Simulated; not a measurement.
## Single-point calculation of Al

- system: Al (1 atom in the cell)
- method: DFT PBEsol, scalar-relativistic, plane waves, PAW, no spin polarisation

The structure derives from a Materials Project entry. It belongs to a series of runs on one base structure; here: strain -0.040 along x and y, +0.080 along z, atoms carried along. Figures and captions count atoms from 1; the log counts them from 0 in places.

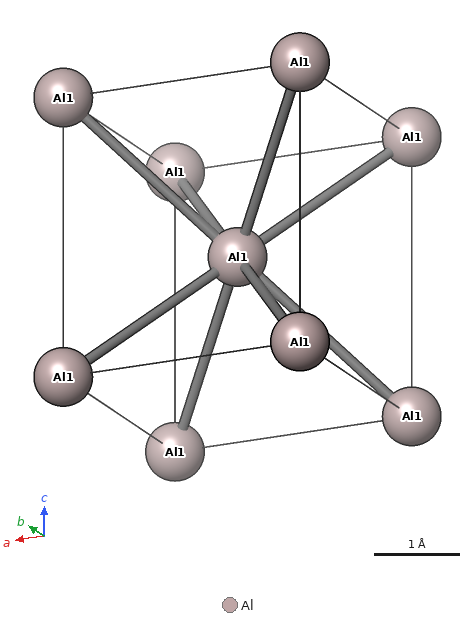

Figure 1. The structure as given in the input (ball-and-stick view of the cell 2 times as large as that of the calculation, set on its symmetry axes, seen at an oblique angle; atoms are numbered from 1 in the order of the input). Near neighbours in the crystal (not all of them lie inside the picture): Al has 8 Al at 2.79 Å.

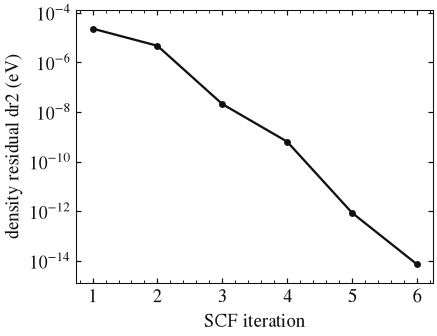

Figure 2. Convergence of the self-consistent field: density residual dr2 against the SCF iteration. The residual falls at every step.

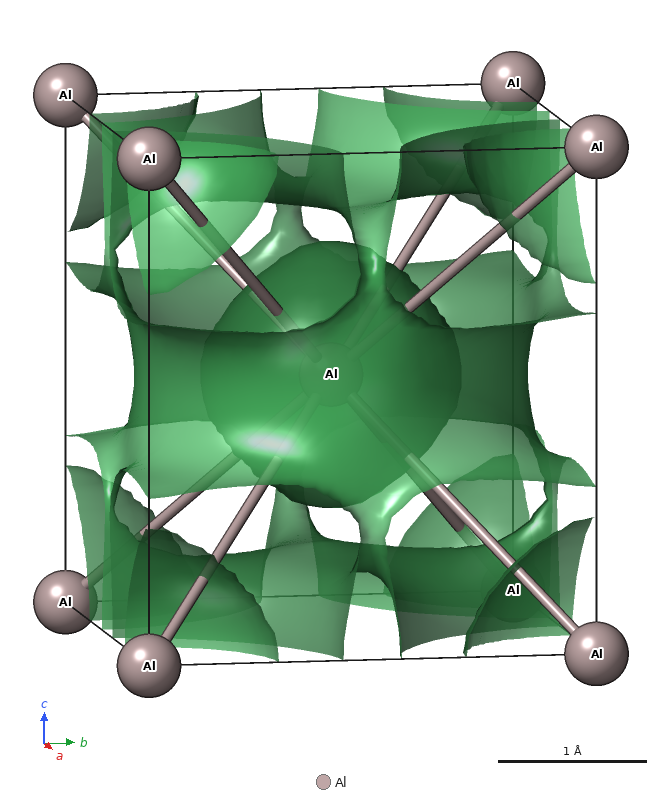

Figure 3. Isosurface of the electron localisation function at 0.5 (green), seen slightly off an axis. Only the valence region is drawn (cores and ρ < 0.01 e/Å³ removed). Sticks mark near contacts. The outline is the cell set on symmetry axes. Profiles from the grid: Al–Al (2.79 Å): the ELF peaks at about 0.65 between the atoms. In a PAW calculation such maps are meaningful between the atoms, not at the nuclei.

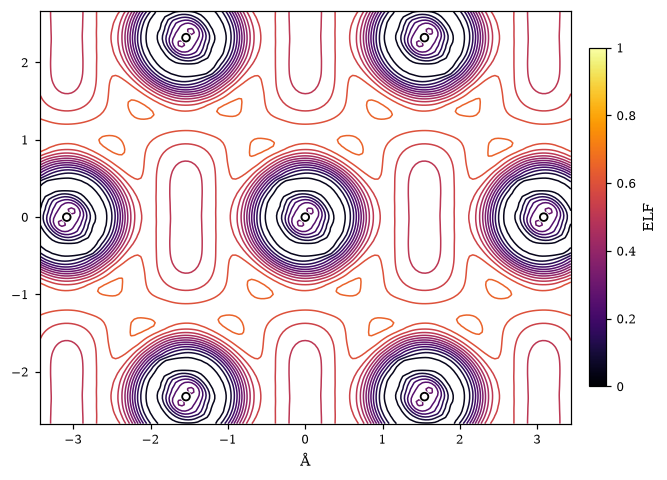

Figure 4. Electron localisation function on the (101̄) plane of the conventional cell. Circles mark the nuclei in the plane (Al). The section cuts through Al sites. Al–Al (2.79 Å): the ELF peaks at about 0.65 between the atoms.

The input and output of the run follow.

**Input**
```yaml
crystal:
  lattice:
    - [-1.5421814437, 1.5421814437, 1.7349541242]
    - [1.5421814437, -1.5421814437, 1.7349541242]
    - [1.5421814437, 1.5421814437, -1.7349541242]
  atoms:
    - { symbol: Al, position: [0.0, 0.0, 0.0] }
basis:
  ecutwfc: 420
kpoints:
  mp_grid: { grid: [26, 26, 26] }
hamiltonian:
  xc: pbesol
scf:
  occupations: { method: gaussian, width: 0.15 }
output:
  forces: true
  stress: true
  eigenvalues: true
  write_density: true
  write_potential: true
  elf: true
  volumetric_format: npy
```

Run as:
```bash
dft run input.yaml --threads 2 --pin off --max-ram 5120MiB --backend cpu --events-out ev --progress --plain --runs-dir out
```

**The program's output**
```
Engine: dft, aarch64-unknown-linux-gnu
Pseudopotentials: kind: paw
Pseudopotential: Al, paw, valence charge 3, recommended cutoff 420 eV (normal), Al.paw
Functional definition: PBEsol
  exchange = pbesol_x
  correlation = pbesol_c
Crystal: 1 atoms, lattice volume = 16.505 Å³
Basis set: ecut = 420 eV, 337 PW (Γ), exchange–correlation on 40×40×40 points (8 copies of the dense FFT grid, shifted against one another)
Bands: 6, of which v1, the nominal top of the filled ones, is band 2 counted from 1 (1 counted from 0)
Symmetry: 16 space group operations
Space group: I4/mmm (ITA 139), of the structure as read, at distance tolerance 2.5e-5 Å
k-points: 1330 of 17576
Non-local potential: Al, projectors of the file, l = 0: 2, l = 1: 2, l = 2: 1
PAW form: soft (Blöchl's): semilocal exchange-correlation on the pseudo side does not see the compensation charge
PAW frozen core: Al, regenerated for the run's functional, and the local potential with it (the file was generated under x = pbe(κ = 0.804, μ = 0.2195149727645171), c = pbe(β = 0.06672455060314922))
PAW one-centre angular grid: Al, 110 points (default); XC on 64 Gauss nodes
Initial density: superposition of atomic densities (neutral atoms: chi_scale 0, normalization atom), corrected by the library's trained network
Initial wavefunctions: pseudopotential atomic-orbital guess
Functional: x = pbesol(κ = 0.804, μ = 0.12345679012345678), c = pbesol(β = 0.046)
SCF iter   1: F=—  HF=-524.473211 eV  |F-HF|=—  |Δ(HF+E_count)|=         —  Δρ=5.37e-4  dr2=2.27e-5  ethr=1.77e-3  ⟨swp⟩=4.7  Hψ=67985  notcnv=0
preconditioner: auto → none  [metal: Δε(μ)=0.010 eV  Ē_g=13.202 eV  σ=0.150 eV  W_gap=0.04  n_scr=0 (ndim 8)  ℏωp=15.8 eV  f_vac=0.000  D(μ)=0.43/eV (n_scr^D=0)]
SCF iter   2: F=—  HF=-524.473220 eV  |F-HF|=—  |Δ(HF+E_count)|=   8.89e-6  Δρ=2.60e-4  dr2=4.62e-6  ethr=7.57e-7  ⟨swp⟩=1.9  Hψ=20234  notcnv=0
iter 3 did not close the SCF: its close was put off for the readings that it lacked (scf_convergence_deferred on its scf_iter line)
SCF iter   3: F=-524.473221 eV  HF=-524.473221 eV  |F-HF|=2.09e-9  |Δ(HF+E_count)|=   1.30e-6  Δρ=1.43e-5  dr2=2.07e-8  ethr=1.54e-7  ⟨swp⟩=2.0  Hψ=9390  notcnv=0
iter 4 did not close the SCF: its close was put off for the readings that it lacked (scf_convergence_deferred on its scf_iter line)
SCF iter   4: F=-524.473221 eV  HF=-524.473221 eV  |F-HF|=1.58e-10  |Δ(HF+E_count)|=   2.69e-9  Δρ=2.66e-6  dr2=6.33e-10  ethr=6.89e-10  ⟨swp⟩=1.0  Hψ=7444  notcnv=0
iter 5 did not close the SCF: its close was put off for the readings that it lacked (scf_convergence_deferred on its scf_iter line)
SCF iter   5: F=-524.473221 eV  HF=-524.473221 eV  |F-HF|=3.41e-13  |Δ(HF+E_count)|=  1.67e-10  Δρ=7.09e-8  dr2=8.65e-13  ethr=2.11e-11  ⟨swp⟩=1.0  Hψ=7464  notcnv=0
SCF iter   6: F=-524.473221 eV  HF=-524.473221 eV  |F-HF|=0.00e0  |Δ(HF+E_count)|=  2.27e-13  Δρ=6.87e-9  dr2=7.29e-15  ethr=1.00e-12  ⟨swp⟩=4.0  Hψ=29707  notcnv=0
SCF 1 converged in 6 iterations: F = -524.473221 eV  dr2 = 7.29e-15
  greatest PAW one-centre occupation: 0.462 electrons in one spin orbital (limit 2), on the Al atom at site 0 (counted from 0), in its partial waves of l = 0
SCF converged after 6 iterations
Free energy (F): -524.473221 eV
Harris-Foulkes:  -524.473221 eV  (|F-HF|=0.00e0)
Internal energy: -524.468390 eV  (E = F + TS)
E sigma→0 (E₀):  -524.470805 eV
Entropy (-TS):   -0.004831 eV (-4.831 meV/atom)
Fermi energy:    7.852283 eV
--- Per-component energies (eV) ---
  E_band       = 10.440166
  E_kinetic    = 22.773969
  E_local      = 9.755932  (includes V_loc(G=0)·N_el)
  E_nonlocal   = 10.517610
  E_hartree    = 0.075160
  E_xc         = -39.393561
  E_vxc        = -29.134368  (∫ρ·V_xc dr)
  E_paw        = -454.713438  (= ΣΔE_a)
  E_vpaw       = -3.623294  (= ΣTr[D̂ρ^β])
  E_aug_tail   = -0.000002  (compensation charges beyond the density's cutoff)
  E_ewald      = -73.503198
  E_core_change = 0.019139  (= ΣΔE_core)
  E_smearing   = -0.004831  (= −TS)
  E_closure    = 0.000000  (closes the sum)
  Σ components = -524.473221   (vs F -524.473221, Δ=0.00e0)
--- Forces (eV/Å), atoms counted from 1 ---
  atom   1  Al    -0.00000000     0.00000000    -0.00000000
  max |Σ_I F_I| component: 1.23e-32 eV/Å
--- Stress (GPa, compression-positive) ---
       -1.749033       0.000000       0.000000
        0.000000      -1.749033       0.000000
        0.000000       0.000000       3.623466
  P = ⅓ Tr σ = 0.0418 GPa (0.418 kbar)
--- Band table (eV; the first three rows and the last of 1330) ---
  k-point 0: bands = ["-3.2374", "20.3619", "20.3619", "21.9615", "22.4879", "22.4879"]
  k-point 1: bands = ["-3.1914", "19.9307", "20.1260", "21.6291", "21.9950", "22.4682"]
  k-point 2: bands = ["-3.0534", "19.1874", "19.5541", "20.7841", "20.8439", "22.4903"]
  k-point 1329: bands = ["7.7699", "9.5168", "10.8930", "10.8930", "11.5288", "14.2483"]
```

**Results in brief**

| quantity | value |
| --- | --- |
| outcome | converged |
| space group (tolerance 0.01 Å) | I4/mmm (139) |
| electrons treated | 3 |
| free energy | −524.4732 eV |
| Fermi energy | 7.852 eV |
| gap on the k-point mesh | none (metallic) |
| pressure | 0.04 GPa |
| largest force (length of the vector) | under 0.001 eV/Å |
| hardware | 2 threads of Arm Neoverse V2, 128 GiB of memory available, shared host |
| wall time | 5 s (CPU time 8.8 s) |
| peak memory | 0.44 GiB |
